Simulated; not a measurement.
## Single-point calculation of SiHF₃

System: SiHF₃.
Method: RKS PBE-D4/def2-TZVPP.

The geometry comes from this level: PBE0-D4/def2-TZVP.

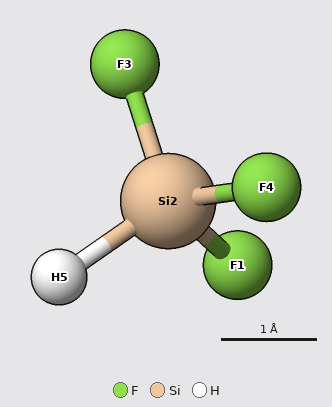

The structure (ball-and-stick view, seen at a tilt; atoms are numbered from 1 in the order of the input).

Summary:

| quantity | value |
| --- | --- |
| outcome | converged |
| total energy | −16042.2218 eV |
| mean-field energy | −16042.1501 eV |
| dispersion energy | −0.0716 eV |
| SCF solution under orbital rotations | stable |
| hardware | 2 threads of Arm Neoverse V2, 23 GiB of memory available, shared host |
| wall time | 1 s (CPU time 1.8 s) |
| peak memory | 0.14 GiB |

The input:
```yaml
crystal:
  periodic: [false, false, false]
  atoms:
    - {symbol: F, position_ang: [-0.445787, -0.088354, 1.491293]}
    - {symbol: Si, position_ang: [0.040675, 0.001668, -0.001796]}
    - {symbol: F, position_ang: [-0.596619, 1.284761, -0.651103]}
    - {symbol: F, position_ang: [-0.497619, -1.259567, -0.772248]}
    - {symbol: H, position_ang: [1.499348, 0.061491, -0.066147]}
basis:
  gaussian: {orbitals: def2-TZVPP}
hamiltonian: {xc: pbe, dispersion: d4}
```

Command:
```bash
dft run in.yaml --threads 2 --pin off --events-out ev --progress --plain --max-ram 4352MiB
```

Log:
```
Functional definition: PBE
  name "PBE"
  cite "Perdew, Burke & Ernzerhof, Phys. Rev. Lett. 77, 3865 (1996) doi:10.1103/PhysRevLett.77.3865"
  parent pbe
  parameter kappa = 0.804
  parameter beta = 0.06672455060314922
  exchange = pbe_x(kappa = kappa, mu = beta*pi^2/3)
  correlation = pbe_c(beta = beta)
815 factors; their error is unknown
mean field evaluation 1: about -16038.0840 eV, gradient 5.6e1 eV
mean field evaluation 2: about -16026.3771 eV, gradient 1.1e2 eV
mean field evaluation 4: about -16042.1655 eV, gradient 9.2e-1 eV
mean field evaluation 8: about -16042.1501 eV, gradient 2.2e-2 eV
mean field -16042.15011865 eV, -589.5381431003 hartree, gradient 4.8e-5 eV, S^2 0.000000; 0 other end points of the search recorded, 0 dependent functions left out
reference -16042.15014828 eV, -589.5381441894 hartree; 21, 21 occupied and 128, 128 virtual orbitals, 815 factors
Total energy: -16042.22176979 eV, -589.5407762313 hartree
```
